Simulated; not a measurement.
# TiAl: a line through an energy map, part 2 of 2

Aim: follow the energy of TiAl (P-6m2, No. 187; 2 atoms in the cell) along one coordinate, lattice constant a (and b), with the other held at lattice constant c = 4.250 Å.

DFT PBEsol, scalar-relativistic, plane waves, PAW. Earlier steps stand in the parts before.

## 8. The run at (2.895 Å, 4.250 Å)

File input.yaml:

```yaml
crystal:
  lattice:
    - [2.895, 0.0, 0.0]
    - [-1.4475, 2.507143544, 0.0]
    - [0.0, 0.0, 4.2497]
  atoms:
    - { symbol: Ti, position: [0.0, 0.0, 0.0] }
    - { symbol: Al, position: [0.3333333333, 0.6666666667, 0.5] }
basis:
  ecutwfc: 520.0
kpoints:
  mp_grid: { grid: [18, 18, 10] }
hamiltonian:
  xc: pbesol
  pseudopotentials: { kind: paw, paw: { folder: soft_1 } }
scf:
  occupations: { method: gaussian, width: 0.15 }
output:
  forces: true
  stress: true
  eigenvalues: true
```

Launch:

```console
> dft run input.yaml --threads 1 --pin off --max-ram 2048MiB --backend cpu --events-out ev --progress --plain --runs-dir out
```

What it wrote (excerpt; [...] marks lines left out):

```text
Warning: <dir> the record states the generating functional pbe (its physics header spells it `PBE`), which answers neither for hamiltonian.xc's functional nor for the pbesol family's — results may be inconsistent (PPs are generated against a specific XC)
[...]
Warning: RAYON_NUM_THREADS=1 ignored (pool sized by the plan → 1); use --threads N
[...]
Pseudopotentials: kind: paw
Pseudopotential: Ti, paw, valence charge 12, recommended cutoff 420 eV (normal), <dir>
Pseudopotential: Al, paw, valence charge 3, recommended cutoff 420 eV (normal), <dir>
Functional definition: PBEsol
[...]
Crystal: 2 atoms, lattice volume = 30.845 Å³
Basis set: ecut = 520 eV, 867 PW (Γ), exchange–correlation on 48×48×64 points (8 copies of the dense FFT grid, shifted against one another)
Bands: 12, of which v1, the nominal top of the filled ones, is band 8 counted from 1 (7 counted from 0)
Symmetry: 12 space group operations
Space group: P-6m2 (ITA 187), of the structure as read, at distance tolerance 3.1e-5 Å
k-points: 222 of 3240 (time reversal used)
[...]
SCF iter   1: F=—  HF=-2999.165945 eV  |F-HF|=—  |Δ(HF+E_count)|=         —  Δρ=4.79e-2  dr2=8.21e-1  ethr=3.10e-3  ⟨swp⟩=4.9  Hψ=13450  notcnv=0
[...]
SCF iter   7: F=-2998.831070 eV  HF=-2998.831070 eV  |F-HF|=3.14e-9  |Δ(HF+E_count)|=   4.19e-8  Δρ=4.65e-6  dr2=8.08e-9  ethr=6.67e-10  ⟨swp⟩=5.5  Hψ=11759  notcnv=0
[...]
SCF converged after 7 iterations
Free energy (F): -2998.831070 eV
[...]
E sigma→0 (E₀):  -2998.816138 eV
Entropy (-TS):   -0.029865 eV (-14.932 meV/atom)
Fermi energy:    11.236892 eV
[...]
--- Forces (eV/Å), atoms counted from 1 ---
  atom   1  Ti    -0.00000000     0.00000000     0.00000000
  atom   2  Al     0.00000000     0.00000000     0.00000000
[...]
--- Stress (GPa, compression-positive) ---
        3.566470       0.000000       0.000000
        0.000000       3.566470       0.000000
        0.000000       0.000000      18.611013
  P = ⅓ Tr σ = 8.5813 GPa (85.813 kbar)
--- Band table (eV; the first three rows and the last of 222) ---
  k-point 0: bands = ["-44.8723", "-21.3486", "-20.9206", "-20.9206", "2.1794", "9.2151", "10.3740", "12.5008", "12.5008", "13.9215", "13.9215", "16.8816"]
[...]
```

Run time: 17 s. Hardware: 1 thread of Arm Neoverse N1, shared host; peak memory 0.41 GiB.

On the map this point reads 69 meV/atom.

## 9. Grid point (2.942 Å, 4.250 Å)

Edit input.yaml of step 8 so:

```diff
@@ -2,4 +2,4 @@
   lattice:
-    - [2.895, 0.0, 0.0]
-    - [-1.4475, 2.507143544, 0.0]
+    - [2.9425, 0.0, 0.0]
+    - [-1.47125, 2.5482797506, 0.0]
     - [0.0, 0.0, 4.2497]
```

Launch:

```console
> dft run input.yaml --threads 1 --pin off --max-ram 2048MiB --backend cpu --events-out ev --progress --plain --runs-dir out
```

What it wrote (excerpt; [...] marks lines left out):

```text
Warning: <dir> the record states the generating functional pbe (its physics header spells it `PBE`), which answers neither for hamiltonian.xc's functional nor for the pbesol family's — results may be inconsistent (PPs are generated against a specific XC)
[...]
Warning: RAYON_NUM_THREADS=1 ignored (pool sized by the plan → 1); use --threads N
[...]
Pseudopotentials: kind: paw
Pseudopotential: Ti, paw, valence charge 12, recommended cutoff 420 eV (normal), <dir>
Pseudopotential: Al, paw, valence charge 3, recommended cutoff 420 eV (normal), <dir>
Functional definition: PBEsol
[...]
Crystal: 2 atoms, lattice volume = 31.866 Å³
Basis set: ecut = 520 eV, 915 PW (Γ), exchange–correlation on 48×48×64 points (8 copies of the dense FFT grid, shifted against one another)
Bands: 12, of which v1, the nominal top of the filled ones, is band 8 counted from 1 (7 counted from 0)
Symmetry: 12 space group operations
Space group: P-6m2 (ITA 187), of the structure as read, at distance tolerance 3.2e-5 Å
k-points: 222 of 3240 (time reversal used)
[...]
SCF iter   1: F=—  HF=-2999.171654 eV  |F-HF|=—  |Δ(HF+E_count)|=         —  Δρ=4.79e-2  dr2=8.39e-1  ethr=3.10e-3  ⟨swp⟩=4.9  Hψ=13478  notcnv=0
[...]
SCF iter   7: F=-2998.840414 eV  HF=-2998.840414 eV  |F-HF|=6.68e-9  |Δ(HF+E_count)|=   2.31e-7  Δρ=5.34e-6  dr2=1.28e-8  ethr=6.67e-10  ⟨swp⟩=3.0  Hψ=9429  notcnv=0
[...]
SCF converged after 7 iterations
Free energy (F): -2998.840414 eV
[...]
E sigma→0 (E₀):  -2998.825448 eV
Entropy (-TS):   -0.029931 eV (-14.965 meV/atom)
Fermi energy:    10.796081 eV
[...]
--- Forces (eV/Å), atoms counted from 1 ---
  atom   1  Ti     0.00000000     0.00000000     0.00000000
  atom   2  Al     0.00000000     0.00000000     0.00000000
[...]
--- Stress (GPa, compression-positive) ---
       -0.535942       0.000000       0.000000
        0.000000      -0.535942       0.000000
        0.000000       0.000000      14.788832
  P = ⅓ Tr σ = 4.5723 GPa (45.723 kbar)
--- Band table (eV; the first three rows and the last of 222) ---
  k-point 0: bands = ["-45.4007", "-21.8657", "-21.4862", "-21.4862", "1.9137", "8.8730", "10.0671", "11.9974", "11.9974", "13.3265", "13.3265", "16.4228"]
[...]
```

It took 18 s on 1 thread of Arm Neoverse N1, shared host; peak memory 0.41 GiB.

Energy on the map's scale: 64 meV/atom.

## 10. Changed: n_extra_bands 2, accuracy medium, ecutwfc left out

Edit input.yaml of step 9 so:

```diff
@@ -8,4 +8,2 @@
     - { symbol: Al, position: [0.3333333333, 0.6666666667, 0.5] }
-basis:
-  ecutwfc: 520.0
 kpoints:
@@ -17,5 +15,7 @@
   occupations: { method: gaussian, width: 0.15 }
+  n_extra_bands: 2
 output:
   forces: true
+  eigenvalues: true
   stress: true
-  eigenvalues: true
+accuracy: medium
```

Launch:

```console
> dft run input.yaml --threads 1 --pin off --max-ram 2048MiB --backend cpu --events-out ev --progress --plain --runs-dir out
```

What it wrote (excerpt; [...] marks lines left out):

```text
Warning: <dir> the record states the generating functional pbe (its physics header spells it `PBE`), which answers neither for hamiltonian.xc's functional nor for the pbesol family's — results may be inconsistent (PPs are generated against a specific XC)
[...]
Warning: RAYON_NUM_THREADS=1 ignored (pool sized by the plan → 1); use --threads N
scf.n_extra_bands = 2 over 8 filled bands (N_el = 15.0): the run solves 10 bands
[...]
Pseudopotentials: kind: paw
Pseudopotential: Ti, paw, valence charge 12, recommended cutoff 420 eV (normal), <dir>
Pseudopotential: Al, paw, valence charge 3, recommended cutoff 420 eV (normal), <dir>
Functional definition: PBEsol
[...]
Crystal: 2 atoms, lattice volume = 31.866 Å³
Basis set: ecut = 420 eV, 615 PW (Γ), exchange–correlation on 40×40×60 points (8 copies of the dense FFT grid, shifted against one another)
Bands: 10, of which v1, the nominal top of the filled ones, is band 8 counted from 1 (7 counted from 0)
Symmetry: 12 space group operations
Space group: P-6m2 (ITA 187), of the structure as read, at distance tolerance 3.2e-5 Å
k-points: 222 of 3240 (time reversal used)
[...]
SCF iter   1: F=—  HF=-2999.170165 eV  |F-HF|=—  |Δ(HF+E_count)|=         —  Δρ=4.80e-2  dr2=8.39e-1  ethr=3.10e-3  ⟨swp⟩=4.5  Hψ=11861  notcnv=0
[...]
SCF iter   7: F=-2998.838730 eV  HF=-2998.838730 eV  |F-HF|=4.81e-10  |Δ(HF+E_count)|=   2.29e-7  Δρ=1.81e-6  dr2=5.14e-10  ethr=6.67e-10  ⟨swp⟩=4.9  Hψ=10005  notcnv=0
[...]
SCF converged after 7 iterations
Free energy (F): -2998.838730 eV
[...]
E sigma→0 (E₀):  -2998.823763 eV
Entropy (-TS):   -0.029935 eV (-14.968 meV/atom)
Fermi energy:    10.796559 eV
[...]
--- Forces (eV/Å), atoms counted from 1 ---
  atom   1  Ti     0.00000000     0.00000000     0.00000000
  atom   2  Al     0.00000000     0.00000000     0.00000000
[...]
--- Stress (GPa, compression-positive) ---
       -0.533799      -0.000000       0.000000
        0.000000      -0.533799       0.000000
        0.000000       0.000000      14.798254
  P = ⅓ Tr σ = 4.5769 GPa (45.769 kbar)
--- Band table (eV; the first three rows and the last of 222) ---
  k-point 0: bands = ["-45.4000", "-21.8652", "-21.4857", "-21.4857", "1.9139", "8.8734", "10.0679", "11.9978", "11.9978", "13.3269"]
[...]
```

Run time: 13 s. Hardware: 1 thread of Arm Neoverse N1, shared host; peak memory 0.36 GiB.

```tsv
run	ending	energy change	pressure (GPa)	gap (eV)	force (eV/Å)	cycles	time
step 9	converged	0	4.6	0.00	0.00	7	18 s
variant	converged	+0.8 meV/atom	4.6	0.00	0.00	7	13 s
```

Changing the band count, accuracy level and cutoff moves the energy by +0.8 meV/atom.

## 11. The run at (2.990 Å, 4.250 Å)

Edit input.yaml of step 9 so:

```diff
@@ -2,4 +2,4 @@
   lattice:
-    - [2.9425, 0.0, 0.0]
-    - [-1.47125, 2.5482797506, 0.0]
+    - [2.9899, 0.0, 0.0]
+    - [-1.49495, 2.5893293548, 0.0]
     - [0.0, 0.0, 4.2497]
```

Launch:

```console
> dft run input.yaml --threads 1 --pin off --max-ram 2048MiB --backend cpu --events-out ev --progress --plain --runs-dir out
```

What it wrote (excerpt; [...] marks lines left out):

```text
[...]
SCF converged after 7 iterations
Free energy (F): -2998.825107 eV
[...]
E sigma→0 (E₀):  -2998.809769 eV
Entropy (-TS):   -0.030676 eV (-15.338 meV/atom)
Fermi energy:    10.375730 eV
[...]
--- Forces (eV/Å), atoms counted from 1 ---
  atom   1  Ti     0.00000000     0.00000000     0.00000000
  atom   2  Al     0.00000000     0.00000000    -0.00000000
[...]
--- Stress (GPa, compression-positive) ---
       -4.104566       0.000000       0.000000
        0.000000      -4.104566      -0.000000
        0.000000      -0.000000      11.451481
  P = ⅓ Tr σ = 1.0808 GPa (10.808 kbar)
--- Band table (eV; the first three rows and the last of 222) ---
  k-point 0: bands = ["-45.9051", "-22.3568", "-22.0232", "-22.0232", "1.6613", "8.5511", "9.7770", "11.5154", "11.5154", "12.7640", "12.7640", "15.9801"]
[...]
```

It took 24 s on 1 thread of Arm Neoverse N1, shared host; peak memory 0.42 GiB.

That is 72 meV/atom from the zero.

## 12. The line in numbers

What follows sums up all 2 parts.

| lattice constant a (and b) (Å) | step | energy (meV/atom) | slope (meV/atom per Å) | pressure (GPa) |
| --- | --- | --- | --- | --- |
| 2.705 | 3 | 237 | −1626 | 30.5 |
| 2.753 | 4 | 170 | −1226 | 24.1 |
| 2.800 | 5 | 120 | −864 | 18.3 |
| 2.848 | 6 | 87 | −536 | 13.1 |
| 2.895 | 8 | 69 | −237 | 8.6 |
| 2.942 | 9 | 64 | 36 | 4.6 |
| 2.990 | 11 | 72 | 282 | 1.1 |

Energies count from the relaxed crystal. Slopes come from the forces (and the stress, where the cell changes), not from differences of energies.

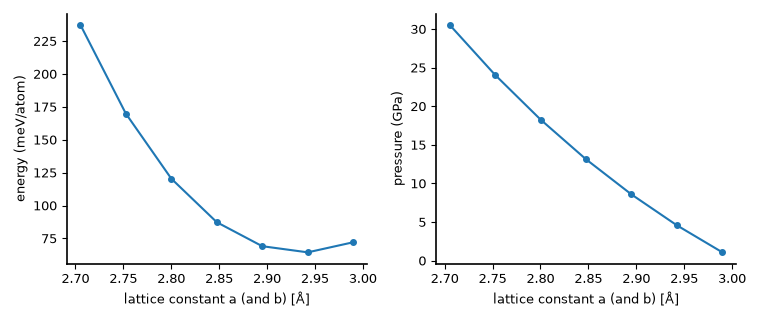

Energy and pressure along the line.

```tsv
run	outcome
step 7, run with ecutrho_ratio 8, mixing.algorithm anderson, mixing.beta 0.05, ecutwfc left out (against step 6)	+0.9 meV/atom
step 10, run with n_extra_bands 2, accuracy medium, ecutwfc left out (against step 9)	+0.8 meV/atom
```

In words: The lowest point of the line is at 2.942 Å, 64 meV/atom from the zero. Energies and slopes round the minimum, fitted together, put the minimum at 2.9360 Å, with a curvature of about 5600 meV/atom per Å². The highest point computed, at 2.705 Å, lies 173 meV/atom above the lowest. This is one cut through a surface in two coordinates; the map's lowest point lies off it.
